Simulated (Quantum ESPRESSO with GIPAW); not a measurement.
# MgF2: from the crystal structure to its NMR spectrum

Aim: the magnetic shielding of every site in MgF2.

Program: Quantum ESPRESSO with GIPAW 8.0dev (patched build). Level of theory: DFT, PBEsol, plane-wave PAW (pslibrary 1.0.0 recipes), scalar-relativistic, GIPAW; a patched development version of the program. Results are calculated unless marked as measured.

### Step 1. The structure

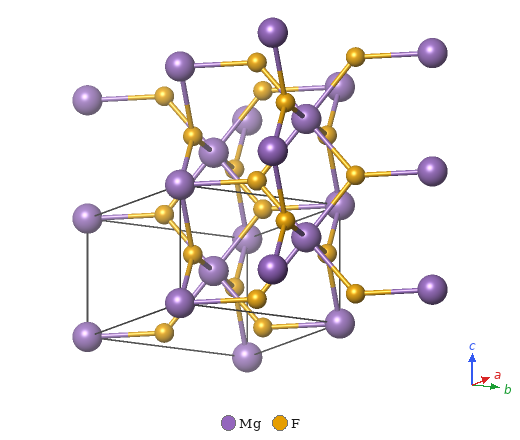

Start, viewed from a free direction; magnesium purple, fluorine orange. 2×1×2 cells are drawn. Some periodic images of atoms are drawn too.

The cell is a computed entry of the Materials Project; it need not be the form that is stable at ambient conditions.

This structure had its atoms relaxed beforehand (DFT, PBEsol, plane-wave PAW (pslibrary 1.0.0 recipes), Quantum ESPRESSO with GIPAW), starting from the database entry, since shieldings follow bond lengths closely.

### Step 2. Self-consistent run

The shielding is a linear response of the occupied states, which this run provides. It is converged far beyond what an energy needs, since the response uses the wavefunctions themselves. No empty states are asked for: the response is solved without them. The mesh has a spacing of 0.34 Å⁻¹ at most. The PAW files were made with ld1.x from the pslibrary 1.0.0 recipes, with GIPAW reconstruction switched on (the recipe of F slightly mended, as the packaged one fails to give a sound file).

File scf.in:

```
&control
  calculation = 'scf'
  prefix = 'x'
  outdir = './tmp/'
  pseudo_dir = './'
/
&system
  ibrav = 0
  nat = 6
  ntyp = 2
  ecutwfc = 65
  ecutrho = 390
  nbnd = 24
/
&electrons
  conv_thr = 1.0d-10
  mixing_beta = 0.7
  electron_maxstep = 100
/
ATOMIC_SPECIES
  Mg 24.305 Mg.pbesol-spnl-kjpaw_psl.1.0.0-gipaw.UPF
  F 18.998 F.pbesol-n-kjpaw_psl.1.0.0-gipaw.UPF
CELL_PARAMETERS angstrom
  4.64397500 0.00000000 0.00000000
  0.00000000 4.73495300 0.00000000
  0.00000000 0.00000000 3.09233000
ATOMIC_POSITIONS crystal
  Mg 0.00000000 0.00000000 -0.00000000
  Mg 0.50000000 0.50000000 0.50000000
  F 0.69760289 0.69440436 -0.00000000
  F 0.30239711 0.30559564 -0.00000000
  F 0.19760289 0.80559564 0.50000000
  F 0.80239711 0.19440436 0.50000000
K_POINTS automatic
  4 4 6 1 1 1
```

Launch:

```console
$ mpirun -np 4 pw.x -nk 4 -in scf.in > scf.out
```

What it wrote:

```text
using ibrav=0 with symmetry is DISCOURAGED, use correct ibrav instead

     bravais-lattice index     =            0
     lattice parameter (alat)  =       8.7758  a.u.
     unit-cell volume          =     458.8682 (a.u.)^3
     number of atoms/cell      =            6
     number of atomic types    =            2
     number of electrons       =        48.00
     number of Kohn-Sham states=           24
     kinetic-energy cutoff     =      65.0000  Ry
     charge density cutoff     =     390.0000  Ry
     scf convergence threshold =      1.0E-10
     mixing beta               =       0.7000
     number of iterations used =            8  plain     mixing
     Exchange-correlation= SLA-PW-PSX-PSC
                           (   1   4  10   8   0   0   0)
[...]
Mg               10.00    24.30500     Mg( 1.00)
     F                 7.00    18.99800     F ( 1.00)

      8 Sym. Ops., with inversion, found ( 4 have fractional translation)
[...]
number of k points=    12
[...]
Dense  grid:    59735 G-vectors     FFT dimensions: (  60,  60,  40)

     Smooth grid:    32461 G-vectors     FFT dimensions: (  48,  48,  30)

     Check: negative core charge=   -0.000017

     Initial potential from superposition of free atoms

     starting charge      47.9982, renormalised to      48.0000
     Starting wfcs are   26 randomized atomic wfcs

     Self-consistent Calculation

     iteration #  1     ecut=    65.00 Ry     beta= 0.70
     Davidson diagonalization with overlap
     ethr =  1.00E-02,  avg # of iterations =  2.0

     total energy              =    -516.73505492 Ry
     estimated scf accuracy    <       0.64118481 Ry

     iteration #  2     ecut=    65.00 Ry     beta= 0.70
     Davidson diagonalization with overlap
     ethr =  1.34E-03,  avg # of iterations =  4.0

     total energy              =    -516.93666969 Ry
     estimated scf accuracy    <       0.53550286 Ry

     iteration #  3     ecut=    65.00 Ry     beta= 0.70
     Davidson diagonalization with overlap
     ethr =  1.12E-03,  avg # of iterations =  2.0

     total energy              =    -517.03454729 Ry
     estimated scf accuracy    <       0.00294819 Ry

[...]
total energy              =    -517.03742724 Ry
[...]
iteration #  9     ecut=    65.00 Ry     beta= 0.70
     Davidson diagonalization with overlap
     ethr =  5.33E-10,  avg # of iterations =  2.0

     total energy              =    -517.03742730 Ry
     estimated scf accuracy    <          8.1E-10 Ry

     iteration # 10     ecut=    65.00 Ry     beta= 0.70
     Davidson diagonalization with overlap
     ethr =  1.70E-12,  avg # of iterations =  5.7

     End of self-consistent calculation
     [one-electron energies left out]

!    total energy              =    -517.03742731 Ry
     total all-electron energy =     -1597.318228 Ry
     estimated scf accuracy    <          4.4E-11 Ry

     The total energy is the sum of the following terms:
     one-electron contribution =    -286.42897027 Ry
     hartree contribution      =     160.12954947 Ry
     xc contribution           =     -72.77673445 Ry
     ewald contribution        =    -246.39392347 Ry
     one-center paw contrib.   =     -71.56734859 Ry

     convergence has been achieved in  10 iterations
[...]
JOB DONE.
```

The job ended after 12 s (4 MPI ranks of Arm Neoverse N1, shared host; peak memory 0.37 GiB).

It converged in 10 cycles to an estimated accuracy of 4e-11 Ry, on 12 irreducible k-points.

### Step 3. Magnetic response

The job finds the current that a weak uniform field induces (applied as a long wave, q_gipaw) and the field that this current makes at each nucleus. On atoms with p or d valence electrons much of the paramagnetic part arises close to the nucleus, where the PAW partial waves rebuild the true states. pawproj makes the reconstruction use the PAW data sets' own projectors.

File nmr.in:

```
&inputgipaw
  job = 'nmr'
  prefix = 'x'
  tmp_dir = './tmp/'
  restart_mode = 'from_scratch'
  verbosity = 'low'
  q_gipaw = 0.01
  spline_ps = .true.
  conv_threshold = 1.0d-11
  use_nmr_macroscopic_shape = .false.
  pawproj(1) = .true.
  pawproj(2) = .true.
/
```

Launch:

```console
$ mpirun -np 4 gipaw.x -in nmr.in > nmr.out
```

What it wrote:

```text
[banner, memory and clock lines left out]
[a note of our patched build left out]

     Parallelizing q-star over 1 images

     IMPORTANT: XC functional enforced from input :
     Exchange-correlation= PBESOL
                           (   1   4  10   8   0   0   0)
     Any further DFT definition will be discarded
     Please, verify this is what you really want

     Check: negative core charge=   -0.000017
[...]
alpha_pv=    141.0345 eV

     spline_ps is .false., expect some extrapolation errors

     q-space interpolation up to    78.00 Rydberg

     GIPAW job: nmr
     NMR macroscopic correction: no
[...]
Computing the magnetic susceptibility     isolve=0    ethr=  0.1000E-10
     Starting from scratch
     k-point #    1 of    12      pool #  1    cpu time:       0.8
[...]
End of magnetic susceptibility calculation

     f-sum rule (1st term):
           -35.2733          0.0000          0.0000
             0.0000        -35.2753          0.0000
             0.0000          0.0000        -35.2862

     f-sum rule (2nd term):
            -1.7014          0.0000          0.0000
             0.0000         -1.6995          0.0000
             0.0000          0.0000         -1.6884

     f-sum rule (should be   -36.9712):
           -36.9747          0.0000          0.0000
             0.0000        -36.9748          0.0000
             0.0000          0.0000        -36.9746

[... susceptibilities left out ...]
     Contributions to the NMR chemical shifts: -------------------------------

     Macroscopic shape contribution in ppm:                    0.00
             0.0000          0.0000          0.0000
             0.0000          0.0000          0.0000
             0.0000          0.0000          0.0000

     Core contribution in ppm:

     Atom  1  Mg  pos: (  0.000000  0.000000  0.000000)  core sigma:         412.20
     Atom  2  Mg  pos: (  0.500000  0.509795  0.332940)  core sigma:         412.20
     Atom  3  F   pos: (  0.697603  0.708008  0.000000)  core sigma:         305.83
     Atom  4  F   pos: (  0.302397  0.311582  0.000000)  core sigma:         305.83
     Atom  5  F   pos: (  0.197603  0.821378  0.332940)  core sigma:         305.83
     Atom  6  F   pos: (  0.802397  0.198213  0.332940)  core sigma:         305.83

     Bare contribution in ppm:

     Atom  1  Mg  pos: (  0.000000  0.000000  0.000000)  bare sigma:          95.43
[...]
Atom  2  Mg  pos: (  0.500000  0.509795  0.332940)  bare sigma:          95.43
[...]
Atom  3  F   pos: (  0.697603  0.708008  0.000000)  bare sigma:         100.69
[...]
Atom  4  F   pos: (  0.302397  0.311582  0.000000)  bare sigma:         100.69
[...]
Atom  5  F   pos: (  0.197603  0.821378  0.332940)  bare sigma:         100.69
[...]
Atom  6  F   pos: (  0.802397  0.198213  0.332940)  bare sigma:         100.69
[...]
Diamagnetic contribution in ppm:

     Atom  1  Mg  pos: (  0.000000  0.000000  0.000000)  dia sigma:         169.17
[...]
Atom  2  Mg  pos: (  0.500000  0.509795  0.332940)  dia sigma:         169.17
[...]
Atom  3  F   pos: (  0.697603  0.708008  0.000000)  dia sigma:          43.43
[...]
Atom  4  F   pos: (  0.302397  0.311582  0.000000)  dia sigma:          43.43
[...]
Atom  5  F   pos: (  0.197603  0.821378  0.332940)  dia sigma:          43.43
[...]
Atom  6  F   pos: (  0.802397  0.198213  0.332940)  dia sigma:          43.43
[...]
Paramagnetic contribution in ppm:

     Atom  1  Mg  pos: (  0.000000  0.000000  0.000000)  para sigma:         254.22
[...]
Atom  2  Mg  pos: (  0.500000  0.509795  0.332940)  para sigma:         254.22
[...]
Atom  3  F   pos: (  0.697603  0.708008  0.000000)  para sigma:         206.32
[...]
Atom  4  F   pos: (  0.302397  0.311582  0.000000)  para sigma:         206.32
[...]
Atom  5  F   pos: (  0.197603  0.821378  0.332940)  para sigma:         206.32
[...]
Atom  6  F   pos: (  0.802397  0.198213  0.332940)  para sigma:         206.32
[...]
Paramagnetic US occ-occ contribution in ppm:

     Atom  1  Mg  pos: (  0.000000  0.000000  0.000000)  para_oo sigma:          -1.80
[...]
Atom  2  Mg  pos: (  0.500000  0.509795  0.332940)  para_oo sigma:          -1.80
[...]
Atom  3  F   pos: (  0.697603  0.708008  0.000000)  para_oo sigma:          -2.53
[...]
Atom  4  F   pos: (  0.302397  0.311582  0.000000)  para_oo sigma:          -2.53
[...]
Atom  5  F   pos: (  0.197603  0.821378  0.332940)  para_oo sigma:          -2.53
[...]
Atom  6  F   pos: (  0.802397  0.198213  0.332940)  para_oo sigma:          -2.53
[...]
Paramagnetic US L_R Q_R contribution in ppm:

     Atom  1  Mg  pos: (  0.000000  0.000000  0.000000)  para_lq sigma:        -366.08
[...]
Atom  2  Mg  pos: (  0.500000  0.509795  0.332940)  para_lq sigma:        -366.08
[...]
Atom  3  F   pos: (  0.697603  0.708008  0.000000)  para_lq sigma:        -302.38
[...]
Atom  4  F   pos: (  0.302397  0.311582  0.000000)  para_lq sigma:        -302.38
[...]
Atom  5  F   pos: (  0.197603  0.821378  0.332940)  para_lq sigma:        -302.38
[...]
Atom  6  F   pos: (  0.802397  0.198213  0.332940)  para_lq sigma:        -302.38
[...]
Total NMR chemical shifts in ppm: ---------------------------------------
     (adopting the Simpson convention for anisotropy and asymmetry)-----------

     Atom  1  Mg  pos: (  0.000000  0.000000  0.000000)  Total sigma:         563.14
           558.8163          3.5839         -0.0000
             3.5475        559.9459         -0.0000
             0.0000         -0.0000        570.6657

     Mg      1    anisotropy:     11.28    eta:    0.9598
[...]
Atom  2  Mg  pos: (  0.500000  0.509795  0.332940)  Total sigma:         563.14
[... its tensor is left out ...]
     Atom  3  F   pos: (  0.697603  0.708008  0.000000)  Total sigma:         351.36
           352.6013         19.3797         -0.0000
            19.4003        351.6288          0.0000
            -0.0000         -0.0000        349.8376

     F       3    anisotropy:     30.23    eta:    0.8493
[...]
Atom  4  F   pos: (  0.302397  0.311582  0.000000)  Total sigma:         351.36
[... its tensor is left out ...]
     Atom  5  F   pos: (  0.197603  0.821378  0.332940)  Total sigma:         351.36
[... its tensor is left out ...]
     Atom  6  F   pos: (  0.802397  0.198213  0.332940)  Total sigma:         351.36
[... its tensor is left out ...]
```

Wall time 3.8 min (4 MPI ranks); peak memory 0.29 GiB; 15 min of CPU time.

The f-sum rule is met to 0.0036 of 37.0 (0.010 %). Converged shieldings require that this miss be small, but a small miss does not prove them.

From the symmetric part of each tensor, with principal values σ11 ≤ σ22 ≤ σ33: σ_iso is their mean, the span is σ33 − σ11 and the skew 3(σ_iso − σ22)/span. (gipaw.x prints an anisotropy in another convention.)

```csv
site,atom no.,atoms in cell,σ_iso (ppm),span (ppm),skew
Mg,1,2,563.1,14.9,0.03
F,3,4,351.4,38.8,0.12
```

The macroscopic shape term is switched off. For a spherical sample the valence susceptibility of this run would add about 8 ppm to every site, a rough estimate, since the susceptibility converges slowly and lacks part of the PAW terms. Differences within the crystal don't depend on it, but shieldings of different compounds can't be compared to better than a few ppm without it.

In this run the largest span is that of F (site symmetry m), with principal values 332.7, 349.8 and 371.5 ppm.

25Mg also has a quadrupolar coupling here. It is not given: on PAW files the efg job of this gipaw.x leaves out the augmentation charge of neighbouring atoms and can miss by tens of per cent.

### Step 4. Sites, surroundings and shifts

A shielding is counted from the bare nucleus and a shift from a reference compound, with the opposite sign. A fitted line does better than one reference, as its slope takes up part of the functional's error.

Reference lines, from the same functional and files: 19F: δ = (91.3 − σ) / 1.246, zero at CFCl3, fitted to 13 measured values, from BaF2, BaLiF3, CdF2, InF3, K3YF6, KF, LiF, NaF and YF3 and others, with a scatter of 7.0 ppm r.m.s. (this compound left out) (CaF2 and ScF3 fall off this line, as semilocal functionals put their cations' empty d or f shells too low, and are left out), on σ without the shape term. Kinds of site that fitted badly were split off after the misses were seen, so the scatter is that of the points kept.

Covalently bonded atoms count as neighbours within 1.18 times the sum of their radii. Otherwise a cation's neighbours lie within 1.2 times its shortest bond (1.3 for large cations, each anion's radius taken off where they differ), and an anion's are the cations that count it.

| site | atom no. | atoms in cell | surroundings | bonds (Å) | δ_iso (ppm) |
| --- | --- | --- | --- | --- | --- |
| Mg | 1 | 2 | MgF6 | 2.019 | - |
| F | 3 | 4 | bound to Mg3 | 2.019 | -208.8 |

Simulated spectrum, 19F MAS at 100 kHz, 9.4 T (376.7 MHz), lines broadened by 2 ppm; rigid lattice, with dipolar and J couplings left out: a single narrow line at -208.8 ppm.

### Step 5. Cost against result

Each row names what was changed: another mesh tests the sampling of the zone; another functional shows how far the paramagnetic term hangs on the exchange-correlation form.

Changes of σ_iso (ppm) against the run above (PBEsol, cutoffs 65 and 390 Ry, mesh 4×4×6, 16 min). Times are CPU times of pw.x and gipaw.x together, on 4 MPI ranks of Arm Neoverse N1, shared host; on a shared host they are rough.

```csv
run,CPU time,f-sum miss,Mg,F
mesh 5×5×7,43 min,0.0037,+0.0,-0.1
BLYP,16 min,0.0038,+2.9,+7.2
```

The largest move is +7.2 ppm, on F, from BLYP.

### Step 6. What came out

```json
{"19F shift": "-208.8 ppm", "25Mg shielding without shape term": "563.1 ppm"}
```

19F has one site (bound to Mg3), with isotropic shift -208.8 ppm. Going to mesh 5×5×7 changes no isotropic shielding by more than 0.081 ppm, so the main run is converged in that respect. A higher cutoff was not carried through on these files. The largest change with the functional is 7.2 ppm in absolute shielding; part of that drops out once each functional has its own reference line. This build of gipaw.x prints that it is not audited and that its numbers are no references by themselves. It also reports spline_ps as false although the input sets it; why was not traced.

[Banner, clock, file and message-heading lines were taken out of the pw.x and gipaw.x logs.]

[Logs are printed without paths, hosts, clocks, repeated set-up lines and the standing remarks that a program may print on its own settings, such as how far it seeks lower states.]

[Hosts, paths, dates, database ids (printed as entryN), source tags and the programs' standing remarks are cut or masked in the printed files.]

[Where no reference line passes its bar on scatter, no shift is given, so a measured shift of this compound may stand uncompared.]
